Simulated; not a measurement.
# Charge states of V_Li in LiCl

A Li vacancy (V_Li) in LiCl (Fm3̄m), in a supercell of 54 atoms. The total energies were computed with PBE. Formation energies are given with chemical potentials of the pure elements. For Li this is the Li-rich limit, where the defect costs the most; under Cl-rich conditions every energy is 3.70 eV lower. The solid line is the lowest formation energy, dotted lines continue each charge state, and the slope is the charge.

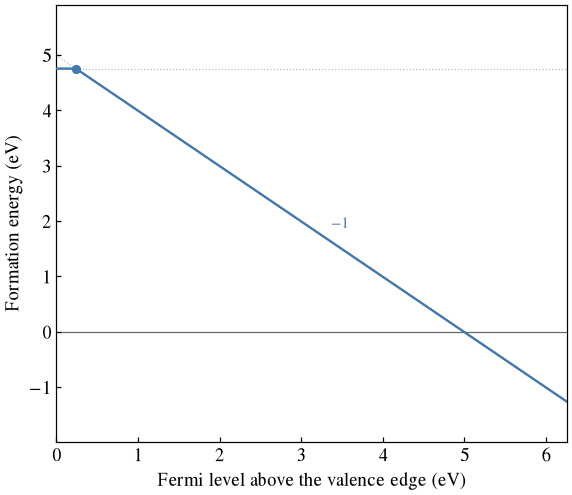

From the valence edge to the conduction edge the lowest charge state goes 0 → −1. The transition level is ε(0/−1) = 0.24 eV, counted from the valence edge. The formation energy is negative above about 5.0 eV; the crystal would take up the defect until the Fermi level leaves that range.

Charge states from 0 to −1 were run. The corrections for finite cell size reach 0.31 eV. The gap of 6.26 eV is that of PBE, which is as a rule too small; with a hybrid functional levels can move by an eV or more too.

Measured cost of this study's runs, whether or not they are used above, all on 4 threads of Arm Neoverse V1, shared host:

| run | level | formula | atoms | charge | k-mesh | cutoff | wall time |
| --- | --- | --- | --- | --- | --- | --- | --- |
| relaxation of atoms | PBE | Li26Cl27 | 53 | -1 | 1×1×1 | 420 eV | 15 s |
| relaxation of atoms | PBE, spin-polarised | Li26Cl27 | 53 | 0 | 1×1×1 | 420 eV | 53 s |
| SCF and bands | PBE | LiCl | 2 | 0 | 3×3×3 | 420 eV | 0.61 s |
| SCF, from a saved state | PBE | Li26Cl27 | 53 | -1 | 2×2×2 | 420 eV | 69 s |
| SCF, from a saved state | PBE, spin-polarised | Li26Cl27 | 53 | 0 | 2×2×2 | 420 eV | 2.1 min |
| SCF and fields at the nuclei, from a saved state | PBE, spin-polarised | Li26Cl27 | 53 | 0 | 2×2×2 | 420 eV | 2.4 min |
| SCF and bands | PBE | LiCl | 2 | 0 | 6×6×6 | 420 eV | 0.89 s |
| place-levels (post-processing) | PBE | Li26Cl27 | 53 | 0 | – | – | 0.22 s |

Each time is that of one step. Some steps read the files of earlier runs, which need not all be listed here.
